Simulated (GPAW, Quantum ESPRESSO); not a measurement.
# The K edge of Al beside the emission into the same level

Aluminum (Al) (space group Fm3̄m, No. 225), a = 4.050 Å. The nearest neighbours of the Al atom in question are 12 Al at 2.86 Å. GPAW gave the spectrum, with LDA and dipole transitions into the empty bands. The core level stays filled, so the final states are those of the ground state. Each line is drawn as a Gaussian of 0.9 eV full width that widens to 3.5 eV at 25 eV.

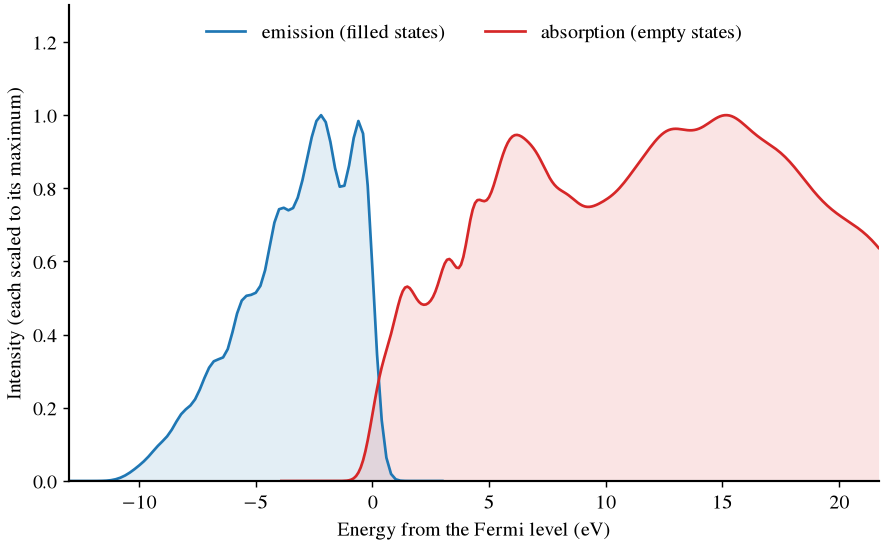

The emission is strongest 2.2 eV below the Fermi level, the absorption 15.2 eV above it. There is no gap on the mesh used, so the filled and empty parts meet. Both parts show p states of the Al atom: emission the filled ones, absorption the empty ones. Small even ripples can come from the mesh. The missing core hole would change the absorption, in the first few eV most of all.

Unless a measurement is named, the values are calculated.

Run times and hardware (LDA, Al, 1 atom), all on 4 MPI ranks of Intel Xeon Platinum 8559C (Emerald Rapids), shared host:

| program | run | k-mesh | cutoff | spectrum's k-mesh | empty bands | wall time |
| --- | --- | --- | --- | --- | --- | --- |
| Quantum ESPRESSO's pw.x | SCF | 11×11×11 | 40 Ry | – | – | 1.6 s |
| GPAW | core-level spectrum | 14×14×14 | 500 eV | 13×13×13 | 13 | – |

[This study's Quantum ESPRESSO runs used version 7.5.]
